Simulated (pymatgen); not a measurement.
# X-ray and neutron powder patterns of RbAuBr₃

RbAuBr₃, monoclinic, space group C2/m (No. 12), with a = 12.689 Å, b = 7.243 Å, c = 8.520 Å and β = 119.9°. The two patterns below are simulations from the same structure, for Cu Kα radiation (1.5418 Å) and neutrons of 1.225 Å (without magnetic scattering). The axis d doesn’t depend on the wavelength, so lines of the same planes stand at the same place.

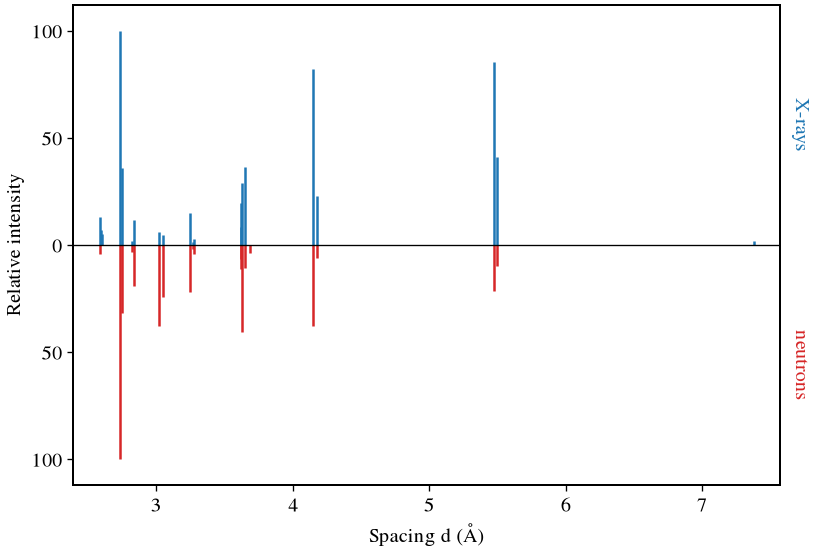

(222̄), at d = 2.737 Å, is the strongest line with both in the range shown. (220) goes from 6 % with X-rays to 38 % with neutrons. (111̄) goes from 85 % with X-rays to 22 % with neutrons. X-rays scatter from electrons, so Au with 79 of them outweighs Br with 35, and the atoms' scattering falls off towards small d. Neutrons scatter from nuclei, without such a fall-off, and with scattering lengths that have nothing to do with the number of electrons: 7.6 fm for Au, 7.1 fm for Rb and 6.8 fm for Br. The X-ray pattern was computed with the atoms at rest, the neutron pattern with B factors of 0.7 to 1.1 Å². Both patterns are scaled to their strongest line in the range shown; lines under about 2 % are missing.

Wall times of the underlying runs (pymatgen, RbAuBr3), all on 1 thread of Arm Neoverse V2, shared host:

| run | wall time |
| --- | --- |
| X-ray powder pattern | 1.2 s |
| neutron powder pattern | 1.3 s |
